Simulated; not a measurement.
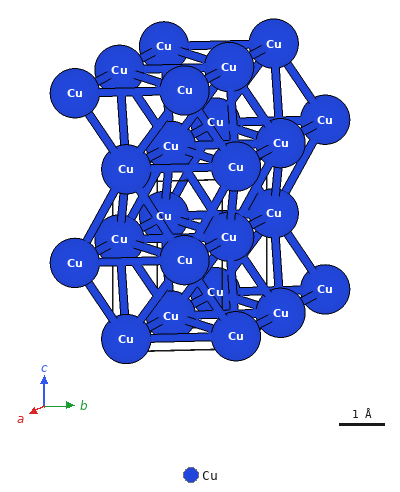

*The input geometry (ball-and-stick view of the cell of the calculation, repeated 3 × 2 × 2, seen slightly off an axis).*

Single-point calculation of Cu

System: Cu (P6₃/mmc, 2 atoms in the cell).
Method: DFT, PBE, plane waves, PAW, no spin polarisation.

The structure derives from a Materials Project entry. Some settings of this run were made unusual or wrong on purpose.

The input
```yaml
crystal:
  lattice:
    - [2.4707442531, 0.0, 0.0]
    - [-1.2353721265, 2.1397272894, 0.0]
    - [0.0, 0.0, 3.90694245]
  atoms:
    - { symbol: Cu, position: [0.3333333333, 0.6666666667, 0.25] }
    - { symbol: Cu, position: [0.6666666667, 0.3333333333, 0.75] }
basis:
  ecutwfc: 420
kpoints:
  mp_grid: { grid: [24, 24, 12] }
hamiltonian:
  xc: pbe
scf:
  occupations: { method: fixed }
  max_iter: 75
output:
  forces: true
  eigenvalues: true
  stress: true
```

Run on 1 thread of Intel Xeon (Granite Rapids), 32 GiB of memory available, shared host.

Launched with:
```bash
dft run input.yaml --threads 1 --pin off --max-ram 2560MiB --backend cpu --events-out ev --progress --plain --runs-dir out
```

The program's output
```
Engine: dft, x86_64-unknown-linux-gnu
Pseudopotentials: kind: paw
Pseudopotential: Cu, paw, valence charge 19, recommended cutoff 420 eV (normal), Cu.paw
Functional definition: PBE
  parameter kappa = 0.804
  parameter beta = 0.06672455060314922
  exchange = pbe_x(kappa = kappa, mu = beta*pi^2/3)
  correlation = pbe_c(beta = beta)
Crystal: 2 atoms, lattice volume = 20.655 Å³
Basis set: ecut = 420 eV, 391 PW (Γ), exchange–correlation on 36×36×54 points (8 copies of the dense FFT grid, shifted against one another)
Bands: 23, of which v1, the nominal top of the filled ones, is band 19 counted from 1 (18 counted from 0)
Symmetry: 24 space group operations
Space group: P63/mmc (ITA 194), of the structure as read, at distance tolerance 2.7e-5 Å
k-points: 427 of 6912
Non-local potential: Cu, projectors of the file, l = 0: 3, l = 1: 2, l = 2: 3, l = 3: 1
PAW form: soft (Blöchl's): semilocal exchange-correlation on the pseudo side does not see the compensation charge
PAW one-centre angular grid: Cu, 590 points (default); XC on 64 Gauss nodes
Initial density: superposition of atomic densities (neutral atoms: chi_scale 0, normalization atom), corrected by the library's trained network
Initial wavefunctions: pseudopotential atomic-orbital guess
Functional: x = pbe(κ = 0.804, μ = 0.2195149727645171), c = pbe(β = 0.06672455060314922)
SCF iter   1: F=—  HF=-13249.062979 eV  |F-HF|=—  |Δ(HF+E_count)|=         —  Δρ=2.67e-2  dr2=7.65e-2  ethr=1.77e-3  ⟨swp⟩=4.6  Hψ=33410  notcnv=0  defer=805
preconditioner: auto → none  [insulator: Δε(μ)=0.000 eV  Ē_g=13.598 eV  n_scr=8 (ndim 8)  ℏωp=38.3 eV  f_vac=0.000  ε∞_Penn≈8.9]
SCF iter   2: F=—  HF=-13249.054308 eV  |F-HF|=—  |Δ(HF+E_count)|=   8.67e-3  Δρ=2.07e-2  dr2=4.31e-2  ethr=2.01e-4  ⟨swp⟩=2.6  Hψ=18904  notcnv=0  defer=793
SCF iter   3: F=—  HF=-13249.039445 eV  |F-HF|=—  |Δ(HF+E_count)|=   1.49e-2  Δρ=8.41e-3  dr2=7.38e-3  ethr=1.13e-4  ⟨swp⟩=2.6  Hψ=15854  notcnv=0  defer=792
SCF iter   4: F=—  HF=-13249.037073 eV  |F-HF|=—  |Δ(HF+E_count)|=   2.37e-3  Δρ=1.96e-3  dr2=3.83e-4  ethr=1.94e-5  ⟨swp⟩=2.3  Hψ=14392  notcnv=0  defer=795
SCF iter   5: F=—  HF=-13249.036961 eV  |F-HF|=—  |Δ(HF+E_count)|=   1.13e-4  Δρ=1.65e-4  dr2=1.89e-6  ethr=1.01e-6  ⟨swp⟩=2.1  Hψ=14678  notcnv=0  defer=684
SCF iter   6: F=—  HF=-13249.036963 eV  |F-HF|=—  |Δ(HF+E_count)|=   1.95e-6  Δρ=1.68e-5  dr2=2.52e-8  ethr=2.63e-10  ⟨swp⟩=5.3  Hψ=51412  notcnv=0
SCF iter   7: F=-13249.036963 eV  HF=-13249.036963 eV  |F-HF|=1.55e-10  |Δ(HF+E_count)|=   4.92e-9  Δρ=1.73e-6  dr2=2.08e-10  ethr=6.62e-11  ⟨swp⟩=2.5  Hψ=32315  notcnv=0
WARN: a fill by count may have filled part of one level: at k-index 125 the highest filled band, 18.049463 eV, and the lowest empty band, 18.049463 eV, stand 0.000e0 eV apart, within the solve's uncertainty, 3.162e-4 eV. If they are one level, whatever splits it, however little, can move the result. A smearing (`scf.occupations.method` with a `width`) well over the split that the run's distortions make, where the deck can take one, can fill the level evenly. On an open shell (a free atom, a radical) an even fill, a smearing's or one that the run's symmetry operations hold, can lie tenths of an eV above a state that splits the level, and an energy difference taken against it is then off by as much. To look for that state on an open shell, re-run with `crystal.symmetry.detect: false`, without `crystal.symmetry.time_reversal: true` (on a non-collinear deck from a starting moment too), where the deck allows it, and compare the energies; that run can end on one of several states, or fail to converge. If the gap is true, a tighter SCF threshold (`scf.convergence.dr2_threshold`, or `saddle.dr2_threshold`, `phonons.dr2_threshold` by `fd` or `hamiltonian.hubbard.lr.dr2_threshold` where that key governs the SCF) lowers that uncertainty; where it stays it is the eigensolver's: a larger `scf.n_extra_bands` or, on support functions, `scf.eigensolver.kind: davidson` lowers it. See `scf.occupations.method`, Limitations, in the input reference
SCF 1 converged in 7 iterations: F = -13249.036963 eV  dr2 = 2.08e-10
  greatest PAW one-centre occupation: 1.000 electrons in one spin orbital (limit 2), on the Cu atom at site 1 (counted from 0), in its partial waves of l = 0
```

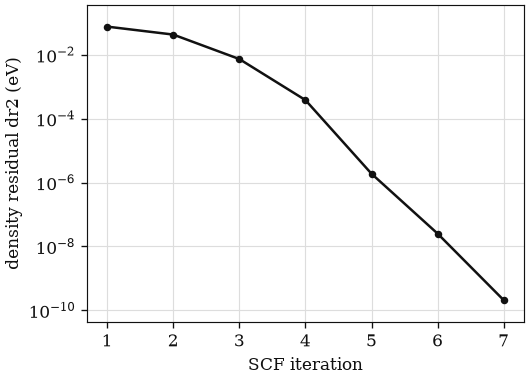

*Convergence of the self-consistent field: density residual dr2 against the SCF iteration.*

The residual falls at every step.

```
SCF converged after 7 iterations
Free energy (F): -13249.036963 eV
Harris-Foulkes:  -13249.036963 eV  (|F-HF|=1.55e-10)
Internal energy: -13249.036963 eV  (E = F + TS)
E sigma→0 (E₀):  -13249.036963 eV
Fermi energy:    24.029796 eV
--- Per-component energies (eV) ---
  E_band       = -621.231580
  E_kinetic    = 603.107153
  E_local      = -7590.404601  (includes V_loc(G=0)·N_el)
  E_nonlocal   = 772.638279
  E_hartree    = 3358.692283
  E_xc         = -182.030703
  E_vxc        = -235.115250  (∫ρ·V_xc dr)
  E_paw        = -3317.907865  (= ΣΔE_a)
  E_vpaw       = -888.843508  (= ΣTr[D̂ρ^β])
  E_aug_tail   = 0.000629  (compensation charges beyond the density's cutoff)
  E_ewald      = -6893.132138
  E_smearing   = -0.000000  (= −TS)
  E_closure    = -0.000000  (closes the sum)
  Σ components = -13249.036963   (vs F -13249.036963, Δ=0.00e0)
--- Forces (eV/Å), atoms counted from 1 ---
  atom   1  Cu     0.00000000    -0.00000000     0.00000000
  atom   2  Cu     0.00000000     0.00000000     0.00000000
  max |Σ_I F_I| component: 2.31e-18 eV/Å
--- Stress (GPa, compression-positive) ---
       42.449401       0.000000       0.000000
       -0.000000      42.449401       0.000000
        0.000000       0.000000      20.891314
  P = ⅓ Tr σ = 35.2634 GPa (352.634 kbar)
--- Band table (eV; the first three rows and the last of 427) ---
  k-point 0: bands = ["-93.2712", "-93.2414", "-50.8773", "-50.6819", "-50.4925", "-50.4925", "-50.4605", "-50.4605", "9.3693", "13.8709", "16.3022", "16.4079", "16.4079", "16.6995", "16.6995", "16.7658", "16.7658", "17.7909", "17.7909", "18.6964", "24.7427", "41.8723", "42.7872"]
  k-point 1: bands = ["-93.2707", "-93.2420", "-50.8740", "-50.6852", "-50.4919", "-50.4919", "-50.4610", "-50.4610", "9.4427", "13.8463", "16.2847", "16.3725", "16.3725", "16.6776", "16.6776", "16.8243", "16.8243", "17.7913", "17.7913", "18.3576", "25.2432", "41.8735", "42.8597"]
  k-point 2: bands = ["-93.2692", "-93.2434", "-50.8643", "-50.6951", "-50.4903", "-50.4903", "-50.4626", "-50.4626", "9.6613", "13.7526", "16.2344", "16.3093", "16.3093", "16.6178", "16.6178", "16.9551", "16.9551", "17.6075", "17.7877", "17.7877", "26.4963", "41.8681", "43.0748"]
  k-point 426: bands = ["-93.2399", "-93.2399", "-50.7783", "-50.7783", "-50.5609", "-50.5609", "-50.5462", "-50.5462", "15.0941", "15.0941", "15.2790", "15.2790", "16.0199", "16.0199", "16.9830", "16.9830", "17.7852", "17.7852", "24.0298", "24.0298", "25.7618", "25.7618", "27.5573"]
```

What the run reported

- outcome: converged
- space group (tolerance 0.01 Å): P6₃/mmc (194)
- electrons treated: 38
- free energy: −13249.0370 eV
- Fermi energy: 24.030 eV
- gap on the k-point mesh: none (metallic)
- pressure: 35.26 GPa
- largest force (length of the vector): under 0.001 eV/Å
- wall time: 7.8 s
- peak memory: 0.48 GiB

A setting was made wrong on purpose: fixed occupations whatever the gap (`scf.occupations`). Fixed occupations are valid only where a gap stays open. The run converged all the same; its numbers are those of the faulty input and shouldn't be used. Notes on the run: filled and empty bands overlap.
